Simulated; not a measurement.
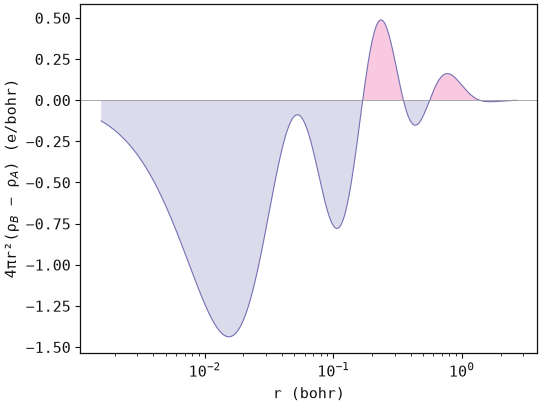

The germanium ion Ge⁴⁺ in [Ar] 3d10 was computed at two levels of relativity: the Dirac run; the non-relativistic run. Computed with the in-house radial solver. Models: Dirac Kohn-Sham, PBE, spin-unpolarised, spherical densities, finite nucleus and non-relativistic Kohn-Sham, PBE, spin-unpolarised, spherical densities, point nucleus.

The plot shows the radial density of run B less that of run A; on the logarithmic r axis, areas aren't charges.

Which run is A and which is B? Where does the charge move?

A is the Dirac run; B is the non-relativistic run. B holds 0.12 electrons more than A where the difference is positive (most at r = 0.24 bohr) and 0.12 electrons fewer where it is negative (most at r = 0.015 bohr), with no net change. Relativity draws the inner s and p1/2 density in, so the more relativistic run gains charge close to the nucleus.

Cost: of two timed runs behind this, the shorter needed 0.09 s of wall time and the longer 0.11 s, on one thread (processor not recorded).
